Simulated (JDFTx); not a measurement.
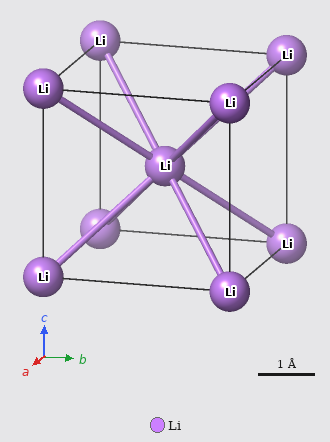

The input geometry (ball-and-stick view of the cell 2 times as large as that of the calculation, set on its symmetry axes, seen slightly off an axis). An atom can appear more than once, as a periodic image.

**Geometry relaxation of Li (part 1 of 2)**

- system: Li (Im-3m, 1 atom in the cell)
- method: Kohn-Sham DFT of a periodic cell, RPBE, SG15-PBE-1.2, no spin polarisation (JDFTx 1.7.0 (patched build))

The structure derives from an entry of the Crystallography Open Database.

## The input
```
lattice \
   -3.3158079446     3.3158079446     3.3158079446 \
    3.3158079446    -3.3158079446     3.3158079446 \
    3.3158079446     3.3158079446    -3.3158079446
coords-type Lattice
ion Li     0.0000000000     0.0000000000     0.0000000000 1

ion-species pseudo/Li.upf
elec-cutoff 40
elec-ex-corr gga-x-rpbe gga-c-pbe
kpoint-folding 7 7 7
elec-smearing Fermi 0.0018374661
elec-n-bands 6
electronic-SCF nIterations 100 energyDiffThreshold 1e-09
electronic-minimize nIterations 30 energyDiffThreshold 1e-7
forces-output-coords Cartesian
lattice-minimize nIterations 40 energyDiffThreshold 1e-6

dump-name run.$VAR
dump End Ecomponents EigStats BandEigs Kpoints Forces Stress ElecDensity KEdensity
```

Hardware: 1 thread of AMD EPYC (Zen 3), 32 GiB of memory available, shared host.

Launched with:
```bash
jdftx -c 1 -i Li.in -o Li.out
```

## What the program printed
```
*************** JDFTx 1.7.0 (patched build) ***************

Input parsed successfully to the following command list (including defaults):
[... the input with its defaults ...]

---------- Setting up symmetries ----------

Found 48 point-group symmetries of the bravais lattice
Found 48 space-group symmetries with basis
Applied RMS atom displacement 0 bohrs to make symmetries exact.

---------- Initializing the Grid ----------
R =
[     -3.31581      3.31581      3.31581  ]
[      3.31581     -3.31581      3.31581  ]
[      3.31581      3.31581     -3.31581  ]
unit cell volume = 145.824
G =
[ -2.22134e-17   0.947459   0.947459  ]
[   0.947459 -2.22134e-17   0.947459  ]
[   0.947459   0.947459 -2.22134e-17  ]
Minimum fftbox size, Smin = [  36  36  36  ]
Chosen fftbox size, S = [  36  36  36  ]

---------- Exchange Correlation functional ----------
Initialized LibXC exchange functional 'Hammer, Hansen, and Norskov'
Initialized LibXC correlation functional 'Perdew, Burke & Ernzerhof'

---------- Setting up pseudopotentials ----------
Width of ionic core gaussian charges (only for fluid interactions / plotting) set to 0

Reading pseudopotential file 'pseudo/Li.upf':
  'Li' pseudopotential, 'PBE' functional
  Generated using ONCVPSP code by D. R. Hamann
  3 valence electrons, 0 orbitals, 4 projectors, 602 radial grid points, with lMax = 1
  Core radius for overlap checks: 1.63 bohrs.

Initialized 1 species with 1 total atoms.

Folded 1 k-points by 7x7x7 to 343 k-points.

---------- Setting up k-points, bands, fillings ----------
Reduced to 20 k-points under symmetry.
Computing the number of bands and number of electrons
Calculating initial fillings.
nElectrons:   3.000000   nBands: 6   nStates: 20

----- Setting up reduced wavefunction bases (one per k-point) -----
average nbasis = 1762.469 , ideal nbasis = 1762.025

---------- Setting up ewald sum ----------
Optimum gaussian width for ewald sums = 2.070319 bohr.
Real space sum over 2197 unit cells with max indices [  6  6  6  ]
Reciprocal space sum over 2197 terms with max indices [  6  6  6  ]

---------- Allocating electronic variables ----------
Initializing wave functions:  (No orbitals for LCAO)  bandwidth-limited random numbers

--------- Lattice Minimization ---------

Setting the auxilliary hamiltonian equal to the subspace hamiltonian.

-------- Electronic minimization -----------
Will mix electronic density at each iteration.
	FillingsUpdate:  mu: +0.111095649  nElectrons: 3.000000
	FillingsUpdate:  mu: -0.058192403  nElectrons: 3.000000
SCF: Cycle:  0   F: -6.843744396730235   dF: -4.994e+00   |Residual|: 1.073e+00   |deigs|: 8.863e-01
	FillingsUpdate:  mu: -0.022653873  nElectrons: 3.000000
SCF: Cycle:  1   F: -7.084769672455936   dF: -2.410e-01   |Residual|: 8.527e-01   |deigs|: 7.089e-02
	FillingsUpdate:  mu: +0.044416744  nElectrons: 3.000000
SCF: Cycle:  2   F: -7.131611562575053   dF: -4.684e-02   |Residual|: 5.373e-01   |deigs|: 5.308e-01
	FillingsUpdate:  mu: +0.025045775  nElectrons: 3.000000
SCF: Cycle:  3   F: -7.147774180855772   dF: -1.616e-02   |Residual|: 1.477e-01   |deigs|: 1.342e-01
	FillingsUpdate:  mu: +0.030503086  nElectrons: 3.000000
SCF: Cycle:  4   F: -7.148627591967808   dF: -8.534e-04   |Residual|: 7.778e-02   |deigs|: 4.099e-02
	FillingsUpdate:  mu: +0.030211397  nElectrons: 3.000000
SCF: Cycle:  5   F: -7.148803017903900   dF: -1.754e-04   |Residual|: 2.435e-02   |deigs|: 1.285e-02
	FillingsUpdate:  mu: +0.029974487  nElectrons: 3.000000
SCF: Cycle:  6   F: -7.148791913490076   dF: +1.110e-05   |Residual|: 3.107e-02   |deigs|: 1.201e-02
	FillingsUpdate:  mu: +0.030101288  nElectrons: 3.000000
SCF: Cycle:  7   F: -7.148824280492100   dF: -3.237e-05   |Residual|: 9.374e-03   |deigs|: 4.758e-03
	FillingsUpdate:  mu: +0.030100092  nElectrons: 3.000000
SCF: Cycle:  8   F: -7.148828070011019   dF: -3.790e-06   |Residual|: 9.017e-04   |deigs|: 2.127e-03
	FillingsUpdate:  mu: +0.030107059  nElectrons: 3.000000
SCF: Cycle:  9   F: -7.148828250455312   dF: -1.804e-07   |Residual|: 6.548e-04   |deigs|: 4.780e-05
	FillingsUpdate:  mu: +0.030111217  nElectrons: 3.000000
SCF: Cycle: 10   F: -7.148828252728578   dF: -2.273e-09   |Residual|: 7.503e-04   |deigs|: 3.747e-05
	FillingsUpdate:  mu: +0.030108415  nElectrons: 3.000000
SCF: Cycle: 11   F: -7.148828277720075   dF: -2.499e-08   |Residual|: 1.488e-04   |deigs|: 1.524e-04
	FillingsUpdate:  mu: +0.030109427  nElectrons: 3.000000
SCF: Cycle: 12   F: -7.148828277834885   dF: -1.148e-10   |Residual|: 1.032e-04   |deigs|: 1.219e-05
	FillingsUpdate:  mu: +0.030110471  nElectrons: 3.000000
SCF: Cycle: 13   F: -7.148828277940632   dF: -1.057e-10   |Residual|: 4.339e-05   |deigs|: 7.080e-05
SCF: Converged (|Delta E|<1.000000e-09 for 2 iters).

Setting wave functions to eigenvectors of Hamiltonian
# Lattice vectors:
R =
[     -3.31581      3.31581      3.31581  ]
[      3.31581     -3.31581      3.31581  ]
[      3.31581      3.31581     -3.31581  ]
unit cell volume = 145.824

# Strain tensor in Cartesian coordinates:
[            0            0            0  ]
[            0            0            0  ]
[            0            0            0  ]

# Stress tensor in Cartesian coordinates [Eh/a0^3]:
[  1.32389e-05            0            0  ]
[            0  1.32389e-05            0  ]
[            0            0  1.32389e-05  ]

# Ionic positions in lattice coordinates:
ion Li   0.000000000000000   0.000000000000000   0.000000000000000 1

# Forces in Cartesian coordinates:
force Li  -0.000000000000000   0.000000000000000   0.000000000000000 1

# Energy components:
   Eewald =       -2.4694660843458984
       EH =        1.7317582303185555
     Eloc =       -6.0196627166603029
      Enl =       -3.6376224896614269
      Exc =       -1.6475912976925415
       KE =        4.8939324112448617
-------------------------------------
     Etot =       -7.1486519467967522
       TS =        0.0001763311438801
-------------------------------------
        F =       -7.1488282779406322

LatticeMinimize: Iter:   0  F: -7.148828277940632  |grad|_K:  6.353e-04

-------- Electronic minimization -----------
Will mix electronic density at each iteration.
	FillingsUpdate:  mu: +0.030110471  nElectrons: 3.000000
	FillingsUpdate:  mu: +0.030136292  nElectrons: 3.000000
SCF: Cycle:  0   F: -7.148828667613830   dF: -4.142e-08   |Residual|: 1.663e-04   |deigs|: 3.688e-05
	FillingsUpdate:  mu: +0.030136495  nElectrons: 3.000000
SCF: Cycle:  1   F: -7.148828672964403   dF: -5.351e-09   |Residual|: 8.041e-05   |deigs|: 1.801e-05
	FillingsUpdate:  mu: +0.030135907  nElectrons: 3.000000
SCF: Cycle:  2   F: -7.148828673547073   dF: -5.827e-10   |Residual|: 1.208e-05   |deigs|: 1.450e-05
	FillingsUpdate:  mu: +0.030135630  nElectrons: 3.000000
SCF: Cycle:  3   F: -7.148828673620779   dF: -7.371e-11   |Residual|: 2.004e-06   |deigs|: 3.505e-06
SCF: Converged (|Delta E|<1.000000e-09 for 2 iters).

Setting wave functions to eigenvectors of Hamiltonian
LatticeMinimize: 	Wolfe criterion not satisfied: alpha: 1  (E-E0)/|gdotd0|: -0.98042  gdotd/gdotd0: 0.973618 (taking cubic step)

-------- Electronic minimization -----------
Will mix electronic density at each iteration.
	FillingsUpdate:  mu: +0.030135630  nElectrons: 3.000000
	FillingsUpdate:  mu: +0.030185185  nElectrons: 3.000000
SCF: Cycle:  0   F: -7.148829433390496   dF: -1.602e-07   |Residual|: 3.283e-04   |deigs|: 1.578e-06
	FillingsUpdate:  mu: +0.030185582  nElectrons: 3.000000
SCF: Cycle:  1   F: -7.148829454188949   dF: -2.080e-08   |Residual|: 1.590e-04   |deigs|: 3.430e-05
	FillingsUpdate:  mu: +0.030184431  nElectrons: 3.000000
SCF: Cycle:  2   F: -7.148829456406491   dF: -2.218e-09   |Residual|: 2.290e-05   |deigs|: 2.811e-05
	FillingsUpdate:  mu: +0.030183934  nElectrons: 3.000000
SCF: Cycle:  3   F: -7.148829456699320   dF: -2.928e-10   |Residual|: 3.873e-06   |deigs|: 5.880e-06
	FillingsUpdate:  mu: +0.030183448  nElectrons: 3.000000
SCF: Cycle:  4   F: -7.148829456773778   dF: -7.446e-11   |Residual|: 1.276e-06   |deigs|: 1.857e-06
SCF: Converged (|Delta E|<1.000000e-09 for 2 iters).

Setting wave functions to eigenvectors of Hamiltonian
LatticeMinimize: 	Wolfe criterion not satisfied: alpha: 3  (E-E0)/|gdotd0|: -2.92092  gdotd/gdotd0: 0.961238 (taking cubic step)

-------- Electronic minimization -----------
Will mix electronic density at each iteration.
	FillingsUpdate:  mu: +0.030183448  nElectrons: 3.000000
	FillingsUpdate:  mu: +0.030283175  nElectrons: 3.000000
SCF: Cycle:  0   F: -7.148830901978820   dF: -6.418e-07   |Residual|: 6.553e-04   |deigs|: 1.667e-06
	FillingsUpdate:  mu: +0.030283873  nElectrons: 3.000000
SCF: Cycle:  1   F: -7.148830980120096   dF: -7.814e-08   |Residual|: 3.235e-04   |deigs|: 6.809e-05
	FillingsUpdate:  mu: +0.030281565  nElectrons: 3.000000
SCF: Cycle:  2   F: -7.148830988996423   dF: -8.876e-09   |Residual|: 3.621e-05   |deigs|: 5.824e-05
	FillingsUpdate:  mu: +0.030280703  nElectrons: 3.000000
SCF: Cycle:  3   F: -7.148830990000802   dF: -1.004e-09   |Residual|: 7.902e-06   |deigs|: 9.166e-06
	FillingsUpdate:  mu: +0.030279704  nElectrons: 3.000000
SCF: Cycle:  4   F: -7.148830990246363   dF: -2.456e-10   |Residual|: 2.724e-06   |deigs|: 2.581e-06
	FillingsUpdate:  mu: +0.030279674  nElectrons: 3.000000
SCF: Cycle:  5   F: -7.148830990282257   dF: -3.589e-11   |Residual|: 1.342e-06   |deigs|: 1.105e-06
SCF: Converged (|Delta E|<1.000000e-09 for 2 iters).

Setting wave functions to eigenvectors of Hamiltonian
LatticeMinimize: 	Wolfe criterion not satisfied: alpha: 7  (E-E0)/|gdotd0|: -6.72067  gdotd/gdotd0: 0.934151 (taking cubic step)

-------- Electronic minimization -----------
Will mix electronic density at each iteration.
	FillingsUpdate:  mu: +0.030279674  nElectrons: 3.000000
	FillingsUpdate:  mu: +0.030479344  nElectrons: 3.000000
SCF: Cycle:  0   F: -7.148833587348194   dF: -2.577e-06   |Residual|: 1.309e-03   |deigs|: 1.268e-05
	FillingsUpdate:  mu: +0.030480337  nElectrons: 3.000000
SCF: Cycle:  1   F: -7.148833888464790   dF: -3.011e-07   |Residual|: 6.452e-04   |deigs|: 1.369e-04
	FillingsUpdate:  mu: +0.030475419  nElectrons: 3.000000
SCF: Cycle:  2   F: -7.148833920485789   dF: -3.202e-08   |Residual|: 7.181e-05   |deigs|: 1.183e-04
	FillingsUpdate:  mu: +0.030473933  nElectrons: 3.000000
SCF: Cycle:  3   F: -7.148833924742401   dF: -4.257e-09   |Residual|: 1.540e-05   |deigs|: 1.742e-05
	FillingsUpdate:  mu: +0.030472368  nElectrons: 3.000000
SCF: Cycle:  4   F: -7.148833925733904   dF: -9.915e-10   |Residual|: 6.059e-06   |deigs|: 2.811e-06
	FillingsUpdate:  mu: +0.030472339  nElectrons: 3.000000
SCF: Cycle:  5   F: -7.148833925897324   dF: -1.634e-10   |Residual|: 3.329e-06   |deigs|: 9.336e-07
SCF: Converged (|Delta E|<1.000000e-09 for 2 iters).

Setting wave functions to eigenvectors of Hamiltonian
# Lattice vectors:
R =
[     -3.31234      3.31234      3.31234  ]
[      3.31234     -3.31234      3.31234  ]
[      3.31234      3.31234     -3.31234  ]
unit cell volume = 145.367

# Strain tensor in Cartesian coordinates:
[  -0.00104491            0            0  ]
[            0  -0.00104491            0  ]
[            0            0  -0.00104491  ]

# Stress tensor in Cartesian coordinates [Eh/a0^3]:
[   1.1659e-05            0            0  ]
[            0   1.1659e-05            0  ]
[            0            0   1.1659e-05  ]
```
